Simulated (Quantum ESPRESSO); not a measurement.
# Collinear magnetic orders of TmCd with Quantum ESPRESSO, part 2 of 2

A self-consistent run ends on one state, which hangs on the start. Several orders of TmCd are started in Quantum ESPRESSO and their energies compared.

Quantum ESPRESSO 7.5; PBE with U = 6 eV on Tm f (atomic projectors); plane waves with SSSP 1.3 efficiency PBE potentials, no spin-orbit coupling.

So far, absolute magnetization (μB): step 2 (run 1, typed as ferro +) 1.44.

## (3) Start 2: antiferro q=(0,0,1/2) +−

The cell is doubled to 4 atoms to hold this order. The wavevector q is in fractions of the reciprocal vectors of the crystal's primitive cell, as the cells of these inputs are built from it; moments change sign between cells as cos(2π q·R).

pw.in

```
&CONTROL
  calculation = 'scf'
  prefix = 'pwscf'
  outdir = './tmp'
  pseudo_dir = './pseudo'
  disk_io = 'nowf'
  tprnfor = .true.
  tstress = .true.
/
&SYSTEM
  ibrav = 0
  nat = 4
  ntyp = 3
  ecutwfc = 54
  ecutrho = 432
  nbnd = 42
  occupations = 'smearing'
  smearing = 'fd'
  degauss = 0.00367493
  nspin = 2
  starting_magnetization(1) = 0.087
  starting_magnetization(2) = -0.087
  starting_magnetization(3) = 0
/
&ELECTRONS
  conv_thr = 8d-09
  electron_maxstep = 150
  mixing_beta = 0.3
  mixing_mode = 'TF'
/
ATOMIC_SPECIES
Tm1   168.9342 Tm.paw.z_23.atompaw.wentzcovitch.v1.2.upf
Tm2   168.9342 Tm.paw.z_23.atompaw.wentzcovitch.v1.2.upf
Cd    112.4140 Cd.pbe-dn-rrkjus_psl.0.3.1.UPF
CELL_PARAMETERS bohr
   6.8880517243    0.0000000000    0.0000000000
   0.0000000000    6.8880517243    0.0000000000
   0.0000000000    0.0000000000   13.7761034485
ATOMIC_POSITIONS crystal
Tm1     0.5000000000    0.5000000000    0.2500000000
Tm2     0.5000000000    0.5000000000    0.7500000000
Cd      0.0000000000    0.0000000000    0.0000000000
Cd      0.0000000000    0.0000000000    0.5000000000
K_POINTS automatic
8 8 4 0 0 0
HUBBARD {atomic}
U Tm1-4f 6.0000
U Tm2-4f 6.0000
```

Run with:

```sh
$ OMP_NUM_THREADS=1 mpirun -n 2 pw.x -nk 2 -in pw.in > pw.out
```

The program printed:

```text
[banner, memory and clock lines left out]
Program PWSCF v.7.5 starts

     file Tm.paw.z_23.atompaw.wentzcovitch.v1.2.upf: wavefunction(s)  6S 0P 5D 0D 4F 0F renormalized
     file Tm.paw.z_23.atompaw.wentzcovitch.v1.2.upf: wavefunction(s)  6S 0P 5D 0D 4F 0F renormalized
     file Cd.pbe-dn-rrkjus_psl.0.3.1.UPF: wavefunction(s)  4D renormalized
     Message from routine setup:
     using ibrav=0 with symmetry is DISCOURAGED, use correct ibrav instead

     bravais-lattice index     =            0
     lattice parameter (alat)  =       6.8881  a.u.
     unit-cell volume          =     653.6108 (a.u.)^3
     number of atoms/cell      =            4
     number of atomic types    =            3
     number of electrons       =        70.00
     number of Kohn-Sham states=           42
     kinetic-energy cutoff     =      54.0000  Ry
     charge density cutoff     =     432.0000  Ry
     scf convergence threshold =      8.0E-09
     mixing beta               =       0.3000
     number of iterations used =            8  TF        mixing
     Exchange-correlation= PBE
                           (   1   4   3   4   0   0   0)
     Hubbard projectors: atomic
     Hubbard parameters of DFT+U (Dudarev formulation) in eV:
     U(Tm1-4f) =  6.0000
     U(Tm2-4f) =  6.0000

     Internal variables: lda_plus_u =T, lda_plus_u_kind = 0

     Internal variables: orbital_resolved =F, hub_pot_fix =F, apply_U = F

     celldm(1)=   6.888052  celldm(2)=   0.000000  celldm(3)=   0.000000
     celldm(4)=   0.000000  celldm(5)=   0.000000  celldm(6)=   0.000000

     crystal axes: (cart. coord. in units of alat)
               a(1) = (   1.000000   0.000000   0.000000 )
               a(2) = (   0.000000   1.000000   0.000000 )
               a(3) = (   0.000000   0.000000   2.000000 )

     reciprocal axes: (cart. coord. in units 2 pi/alat)
               b(1) = (  1.000000  0.000000  0.000000 )
               b(2) = (  0.000000  1.000000  0.000000 )
               b(3) = (  0.000000  0.000000  0.500000 )

     PseudoPot. # 1 for Tm read from file:
     Tm.paw.z_23.atompaw.wentzcovitch.v1.2.upf
     Pseudo is Projector augmented-wave + core cor, Zval = 23.0

     PseudoPot. # 2 for Tm read from file:
     Tm.paw.z_23.atompaw.wentzcovitch.v1.2.upf
     Pseudo is Projector augmented-wave + core cor, Zval = 23.0

     PseudoPot. # 3 for Cd read from file:
     Cd.pbe-dn-rrkjus_psl.0.3.1.UPF
     Pseudo is Ultrasoft + core correction, Zval = 12.0

     atomic species   valence    mass     pseudopotential
     Tm1              23.00   168.93420     Tm( 1.00)
     Tm2              23.00   168.93420     Tm( 1.00)
     Cd               12.00   112.41400     Cd( 1.00)

     Starting magnetic structure
     atomic species   magnetization
     Tm1             0.087
     Tm2            -0.087
     Cd              0.000

     16 Sym. Ops., with inversion, found ( 8 have fractional translation)

   Cartesian axes

     site n.     atom                  positions (alat units)
         1        Tm1    tau(   1) = (   0.5000000   0.5000000   0.5000000  )
         2        Tm2    tau(   2) = (   0.5000000   0.5000000   1.5000000  )
         3        Cd     tau(   3) = (   0.0000000   0.0000000   0.0000000  )
         4        Cd     tau(   4) = (   0.0000000   0.0000000   1.0000000  )

     number of k points=    45  Fermi-Dirac smearing, width (Ry)=  0.0037
                       cart. coord. in units 2pi/alat
        k(    1) = (   0.0000000   0.0000000   0.0000000), wk =   0.0039062
        k(    2) = (   0.0000000   0.0000000   0.1250000), wk =   0.0078125
        k(    3) = (   0.0000000   0.0000000  -0.2500000), wk =   0.0039062
        k(    4) = (   0.0000000   0.1250000   0.0000000), wk =   0.0156250
        k(    5) = (   0.0000000   0.1250000   0.1250000), wk =   0.0312500
        [... 40 further k-points ...]

     Dense  grid:    98963 G-vectors     FFT dimensions: (  45,  45,  96)

     Smooth grid:    34957 G-vectors     FFT dimensions: (  36,  36,  72)

     Generating pointlists ...
     new r_m :   0.3572 (alat units)  2.4607 (a.u.) for type    1
     new r_m :   0.3572 (alat units)  2.4607 (a.u.) for type    2
     new r_m :   0.3572 (alat units)  2.4607 (a.u.) for type    3

     Initial potential from superposition of free atoms

     starting charge      69.9815, renormalised to      70.0000

     STARTING HUBBARD OCCUPATIONS:

     =================== HUBBARD OCCUPATIONS ===================
     ------------------------ ATOM    1 ------------------------
     Tr[ns(  1)] (up, down, total) =   7.00000  5.00000 12.00000
     Atomic magnetic moment for atom   1 =   2.00000
     [... lines left out ...]
     ------------------------ ATOM    2 ------------------------
     Tr[ns(  2)] (up, down, total) =   5.00000  7.00000 12.00000
     Atomic magnetic moment for atom   2 =  -2.00000
     [... lines left out ...]
     Number of occupied Hubbard levels =   24.0000

     Atomic wfc used for Hubbard projectors are NOT orthogonalized

     Starting wfcs are   82 randomized atomic wfcs
     Checking if some PAW data can be deallocated...

     Self-consistent Calculation

     iteration #  1     ecut=    54.00 Ry     beta= 0.30
     Davidson diagonalization with overlap
     ethr =  1.00E-02,  avg # of iterations =  2.0

     =================== HUBBARD OCCUPATIONS ===================
     ------------------------ ATOM    1 ------------------------
     Tr[ns(  1)] (up, down, total) =   7.00408  6.99960 14.00368
     Atomic magnetic moment for atom   1 =   0.00448
     [... lines left out ...]
     ------------------------ ATOM    2 ------------------------
     Tr[ns(  2)] (up, down, total) =   6.99775  7.00362 14.00137
     Atomic magnetic moment for atom   2 =  -0.00587
     [... lines left out ...]
     Number of occupied Hubbard levels =   28.0050

     total energy              =   -2135.81975158 Ry
     estimated scf accuracy    <       3.26822153 Ry

     total magnetization       =     0.00 Bohr mag/cell
     absolute magnetization    =     0.19 Bohr mag/cell

     iteration #  2     ecut=    54.00 Ry     beta= 0.30
     Davidson diagonalization with overlap
     ethr =  4.67E-03,  avg # of iterations =  2.0

     total energy              =   -2135.29750210 Ry
     estimated scf accuracy    <      10.51602884 Ry

     total magnetization       =    -1.52 Bohr mag/cell
     absolute magnetization    =     7.10 Bohr mag/cell

     [... further iterations left out ...]

     iteration # 63     ecut=    54.00 Ry     beta= 0.30
     Davidson diagonalization with overlap
     ethr =  1.30E-10,  avg # of iterations =  1.6

     total energy              =   -2137.03392009 Ry
     estimated scf accuracy    <       0.00000003 Ry

     total magnetization       =    -0.41 Bohr mag/cell
     absolute magnetization    =     3.27 Bohr mag/cell

     iteration # 64     ecut=    54.00 Ry     beta= 0.30
     Davidson diagonalization with overlap
     ethr =  3.65E-11,  avg # of iterations =  2.8

     Magnetic moment per site  (integrated on atomic sphere of radius R)
     atom   1 (R=0.357)  charge= 21.1482  magn=  1.4096
     atom   2 (R=0.357)  charge= 21.0127  magn= -1.8198
     atom   3 (R=0.357)  charge= 11.0350  magn=  0.0017
     atom   4 (R=0.357)  charge= 11.0350  magn=  0.0017

     End of self-consistent calculation

     =================== HUBBARD OCCUPATIONS ===================
     ------------------------ ATOM    1 ------------------------
     Tr[ns(  1)] (up, down, total) =   6.99035  5.60781 12.59816
     Atomic magnetic moment for atom   1 =   1.38255
     [... lines left out ...]
     ------------------------ ATOM    2 ------------------------
     Tr[ns(  2)] (up, down, total) =   5.21432  7.00401 12.21834
     Atomic magnetic moment for atom   2 =  -1.78969
     [... lines left out ...]
     Number of occupied Hubbard levels =   24.8165

     [... lines left out ...]
     the Fermi energy is    13.5951 ev

!    total energy              =   -2137.03392009 Ry
     estimated scf accuracy    <          5.1E-09 Ry
     smearing contrib. (-TS)   =      -0.00814449 Ry
     internal energy E=F+TS    =   -2137.02577559 Ry

     The total energy is F=E-TS. E is the sum of the following terms:
     one-electron contribution =    -659.44493744 Ry
     hartree contribution      =     337.90673009 Ry
     xc contribution           =    -156.94735392 Ry
     ewald contribution        =    -682.97102092 Ry
     Hubbard energy            =       0.21076771 Ry
     one-center paw contrib.   =    -975.77996111 Ry

     total magnetization       =    -0.41 Bohr mag/cell
     absolute magnetization    =     3.27 Bohr mag/cell

     convergence has been achieved in  64 iterations

     Forces acting on atoms (cartesian axes, Ry/au):

     atom    1 type  1   force =     0.00000000    0.00000000    0.00000000
     atom    2 type  2   force =     0.00000000    0.00000000    0.00000000
     atom    3 type  3   force =     0.00000000    0.00000000   -0.00507642
     atom    4 type  3   force =     0.00000000    0.00000000    0.00507642

     Total force =     0.007179     Total SCF correction =     0.000167

     Computing stress (Cartesian axis) and pressure

          total   stress  (Ry/bohr**3)                   (kbar)     P=       55.46
   0.00037117   0.00000000   0.00000000           54.60        0.00        0.00
   0.00000000   0.00037117   0.00000000            0.00       54.60        0.00
   0.00000000   0.00000000   0.00038873            0.00        0.00       57.18
```

Wall time 17 min (2 MPI ranks of Arm Neoverse V2, shared host); peak memory 1.4 GiB.

Spin moment in the atom's sphere by atom:

```tsv
atom	spin moment in the atom's sphere (μB)
Tm1	1.41
Tm2	-1.82
Cd3	0.00
Cd4	0.00
```

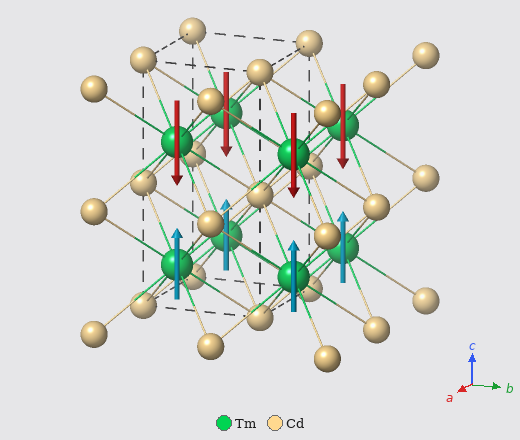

Spin moment in the atom's sphere as arrows, the longest 1.82 μB. Up and down stand for the sign. Arrows give size and sign along the axis of quantisation, drawn up and down the page. The two directions have two colours. 2×2×1 cells are drawn. Some periodic images of atoms are drawn too.

This step gave:

- smearing term TS: 0.1108 eV
- pressure: 5.546 GPa
- magnetization: -0.413 μB
- absolute magnetization: 3.265 μB
- final state: ferrimagnetic

## (4) Run 3 (antiferro q=(0,1/2,1/2) +−)

This order needs a doubled cell of 4 atoms.

pw.in, as its differences from that of step 3:

```diff
@@ -36,11 +36,11 @@
    6.8880517243    0.0000000000    0.0000000000
-   0.0000000000    6.8880517243    0.0000000000
-   0.0000000000    0.0000000000   13.7761034485
+   0.0000000000   13.7761034485    0.0000000000
+   0.0000000000    6.8880517243    6.8880517243
 ATOMIC_POSITIONS crystal
-Tm1     0.5000000000    0.5000000000    0.2500000000
-Tm2     0.5000000000    0.5000000000    0.7500000000
+Tm1     0.5000000000    0.0000000000    0.5000000000
+Tm2     0.5000000000    0.5000000000    0.5000000000
 Cd      0.0000000000    0.0000000000    0.0000000000
-Cd      0.0000000000    0.0000000000    0.5000000000
+Cd      0.0000000000    0.5000000000    0.0000000000
 K_POINTS automatic
-8 8 4 0 0 0
+8 4 8 0 0 0
 HUBBARD {atomic}
```

The program printed:

```text
     [... lines left out ...]
Program PWSCF v.7.5 starts
     [... lines left out ...]
     number of atoms/cell      =            4
     [... lines left out ...]
     number of electrons       =        70.00
     number of Kohn-Sham states=           42
     kinetic-energy cutoff     =      54.0000  Ry
     charge density cutoff     =     432.0000  Ry
     scf convergence threshold =      8.0E-09
     [... lines left out ...]
     16 Sym. Ops., with inversion, found ( 8 have fractional translation)
     [... lines left out ...]
     number of k points=    45  Fermi-Dirac smearing, width (Ry)=  0.0037
     [... lines left out ...]
     iteration # 76     ecut=    54.00 Ry     beta= 0.30
     [... lines left out ...]
[key lines of the parts left out:]
total energy              =   -2136.94482165 Ry
total magnetization       =     0.00 Bohr mag/cell
```

It took 22 min on 2 MPI ranks; peak memory 1.5 GiB.

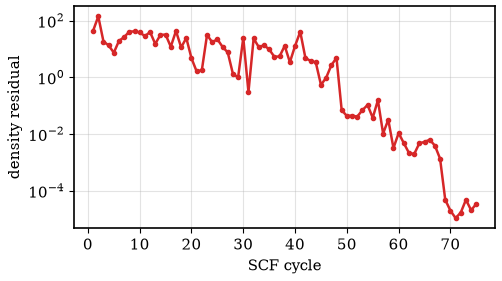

Residual by cycle in this run.

The run was cut off at its time limit.

After 75 cycles the residual stands at 3.5e-5.

## (5) Run 4 (antiferro q=(1/2,1/2,1/2) +−)

The cell is doubled to 4 atoms to hold this order.

pw.in, as its differences from that of step 4:

```diff
@@ -35,12 +35,12 @@
 CELL_PARAMETERS bohr
-   6.8880517243    0.0000000000    0.0000000000
-   0.0000000000   13.7761034485    0.0000000000
-   0.0000000000    6.8880517243    6.8880517243
+  13.7761034485    0.0000000000    0.0000000000
+   6.8880517243    6.8880517243    0.0000000000
+   6.8880517243    0.0000000000    6.8880517243
 ATOMIC_POSITIONS crystal
-Tm1     0.5000000000    0.0000000000    0.5000000000
-Tm2     0.5000000000    0.5000000000    0.5000000000
+Tm1     0.7500000000    0.5000000000    0.5000000000
+Tm2     0.2500000000    0.5000000000    0.5000000000
 Cd      0.0000000000    0.0000000000    0.0000000000
-Cd      0.0000000000    0.5000000000    0.0000000000
+Cd      0.5000000000    0.0000000000    0.0000000000
 K_POINTS automatic
-8 4 8 0 0 0
+4 8 8 0 0 0
 HUBBARD {atomic}
```

The program printed:

```text
     [... lines left out ...]
Program PWSCF v.7.5 starts
     [... lines left out ...]
     number of atoms/cell      =            4
     [... lines left out ...]
     number of electrons       =        70.00
     number of Kohn-Sham states=           42
     kinetic-energy cutoff     =      54.0000  Ry
     charge density cutoff     =     432.0000  Ry
     scf convergence threshold =      8.0E-09
     [... lines left out ...]
     48 Sym. Ops., with inversion, found (24 have fractional translation)
     [... lines left out ...]
     number of k points=    19  Fermi-Dirac smearing, width (Ry)=  0.0037
     [... lines left out ...]
     iteration # 49     ecut=    54.00 Ry     beta= 0.30
     [... lines left out ...]
     Magnetic moment per site  (integrated on atomic sphere of radius R)
     atom   1 (R=0.179)  charge= 21.1524  magn=  1.4161
     atom   2 (R=0.179)  charge= 21.1524  magn= -1.4161
     atom   3 (R=0.179)  charge= 11.0276  magn= -0.0000
     atom   4 (R=0.179)  charge= 11.0276  magn= -0.0000
     [... lines left out ...]
     Tr[ns(  1)] (up, down, total) =   6.99022  5.61206 12.60228
     [... lines left out ...]
     Tr[ns(  2)] (up, down, total) =   5.61203  6.99022 12.60225
     [... lines left out ...]
     the Fermi energy is    13.4987 ev
!    total energy              =   -2136.94536401 Ry
     estimated scf accuracy    <          8.3E-10 Ry
     smearing contrib. (-TS)   =      -0.01170450 Ry
     [... lines left out ...]
     total magnetization       =    -0.00 Bohr mag/cell
     absolute magnetization    =     2.86 Bohr mag/cell
     convergence has been achieved in  49 iterations
     [... lines left out ...]
     Total force =     0.000000     Total SCF correction =     0.000000
     [... lines left out ...]
          total   stress  (Ry/bohr**3)                   (kbar)     P=       63.58
     [... lines left out ...]
```

Run time: 9.7 min. Hardware: 2 MPI ranks; peak memory 1.3 GiB; 19 min of CPU time.

Numbers from this step:

| Quantity | Value |
| --- | --- |
| smearing term TS | 0.1592 eV |
| pressure | 6.358 GPa |
| magnetization | 0 μB |
| absolute magnetization | 2.864 μB |
| final state | antiferromagnetic |
| largest moment | 1.416 μB |

## (6) Run 5, typed as no spin polarisation

pw.in

```
&CONTROL
  calculation = 'scf'
  prefix = 'pwscf'
  outdir = './tmp'
  pseudo_dir = './pseudo'
  disk_io = 'nowf'
  tprnfor = .true.
  tstress = .true.
/
&SYSTEM
  ibrav = 0
  nat = 2
  ntyp = 2
  ecutwfc = 54
  ecutrho = 432
  nbnd = 22
  occupations = 'smearing'
  smearing = 'fd'
  degauss = 0.00367493
/
&ELECTRONS
  conv_thr = 4d-09
  electron_maxstep = 150
  mixing_beta = 0.3
  mixing_mode = 'TF'
/
ATOMIC_SPECIES
Tm    168.9342 Tm.paw.z_23.atompaw.wentzcovitch.v1.2.upf
Cd    112.4140 Cd.pbe-dn-rrkjus_psl.0.3.1.UPF
CELL_PARAMETERS bohr
   6.8880517243    0.0000000000    0.0000000000
   0.0000000000    6.8880517243    0.0000000000
   0.0000000000    0.0000000000    6.8880517243
ATOMIC_POSITIONS crystal
Tm      0.5000000000    0.5000000000    0.5000000000
Cd      0.0000000000    0.0000000000    0.0000000000
K_POINTS automatic
8 8 8 0 0 0
HUBBARD {atomic}
U Tm-4f 6.0000
```

The program printed:

```text
     [... lines left out ...]
Program PWSCF v.7.5 starts
     [... lines left out ...]
     number of atoms/cell      =            2
     [... lines left out ...]
     number of electrons       =        35.00
     number of Kohn-Sham states=           22
     kinetic-energy cutoff     =      54.0000  Ry
     charge density cutoff     =     432.0000  Ry
     scf convergence threshold =      4.0E-09
     [... lines left out ...]
     48 Sym. Ops., with inversion, found
     [... lines left out ...]
     number of k points=    35  Fermi-Dirac smearing, width (Ry)=  0.0037
     [... lines left out ...]
     iteration # 26     ecut=    54.00 Ry     beta= 0.30
     [... lines left out ...]
     Tr[ns(  1)] =  12.97291
     [... lines left out ...]
     the Fermi energy is    13.2709 ev
!    total energy              =   -1068.40674394 Ry
     estimated scf accuracy    <          1.1E-09 Ry
     smearing contrib. (-TS)   =      -0.00524860 Ry
     [... lines left out ...]
     convergence has been achieved in  26 iterations
     [... lines left out ...]
     Total force =     0.000000     Total SCF correction =     0.000000
     [... lines left out ...]
          total   stress  (Ry/bohr**3)                   (kbar)     P=       62.43
     [... lines left out ...]
```

Wall time 61 s (2 MPI ranks); peak memory 0.6 GiB; 2 min of CPU time.

Read from the output:

* smearing term TS: 0.07141 eV
* pressure: 6.243 GPa
* final state: non-magnetic (no spin polarisation)

## (7) The states side by side

An order is kept where moments of 0.15 μB or more survive with the typed signs; meshes match where a doubled cell samples the same k points as the first cell.

Ferrimagnetic means that a moment over 0.15 μB on a transition or rare-earth metal, induced ones included, opposes the net moment. Orders:

```tsv
start	final state	typed order kept	energy over the lowest (meV a seeded atom)	largest site moment (μB)	net moment (μB a cell of the first run)	mesh matched	CPU time (s)
ferro +	ferromagnetic	yes	604.1	1.413	1.427	yes	199.4
antiferro q=(0,0,1/2) +-	ferrimagnetic	yes	0	1.82	0.2063	yes	2037
antiferro q=(1/2,1/2,1/2) +-	antiferromagnetic	yes	602.4	1.416	0	yes	1166
no spin polarisation	non-magnetic	-	1500	0	0	yes	121.2
```

## (8) Fillings of the first corrected shells

```tsv
start	type	spin	occupation numbers
ferro +	Tm	up	0.998 0.998 0.998 0.998 0.999 0.999 0.999
ferro +	Tm	down	0.541 0.541 0.541 0.996 0.997 0.997 0.997
antiferro q=(0,0,1/2) +-	Tm1	up	0.997 0.998 0.998 0.998 0.999 0.999 0.999
antiferro q=(0,0,1/2) +-	Tm1	down	0.540 0.540 0.541 0.996 0.997 0.997 0.997
antiferro q=(0,0,1/2) +-	Tm2	up	0.107 0.107 1.000 1.000 1.000 1.000 1.000
antiferro q=(0,0,1/2) +-	Tm2	down	1.000 1.000 1.000 1.001 1.001 1.001 1.001
antiferro q=(1/2,1/2,1/2) +-	Tm1	up	0.997 0.998 0.998 0.998 0.999 0.999 0.999
antiferro q=(1/2,1/2,1/2) +-	Tm1	down	0.542 0.542 0.542 0.996 0.997 0.997 0.997
antiferro q=(1/2,1/2,1/2) +-	Tm2	up	0.542 0.542 0.542 0.996 0.997 0.997 0.997
antiferro q=(1/2,1/2,1/2) +-	Tm2	down	0.997 0.998 0.998 0.998 0.999 0.999 0.999
```

## (9) What came out

```yaml
moments_largest_by_run: 1.41, 1.82, 1.42, 0 μB
spread_of_the_energies_of_the_runs_with_moments: 604 meV a seeded atom
```

Under a U these runs seem to end in unlike orbital states: the fillings of their corrected shells differ, or their energies lie too far apart for exchange alone. The differences are then no exchange energies, and the ranking says little of the magnetic order. Seeding all runs from one set of occupation matrices is the usual remedy. Open 4f shells have many stationary orbital fillings, so the state need not be the lowest, and spin-only moments miss the orbital part. The cutoff lies under the 60 Ry that these files are usually run at. The pressure suffers first from an incomplete basis and comes out too low. Degenerate orbitals of a corrected shell are partly filled. Whether a state of lower symmetry lies under this one was not tested; under a U it often does.

[Logs and program files are shortened in this print: banners, set-up blocks, solver, clock and traceback lines can be left out without a mark of their own.]

[Logs are printed without paths, hosts, clocks, repeated set-up lines and the standing remarks that a program may print on its own settings, such as how far it seeks lower states.]

[Hosts, paths, dates, database ids (printed as entryN), source tags and the programs' standing remarks are cut or masked in the printed files.]

[Where a cell is said to come from a database of computed structures, the database is the Materials Project.]
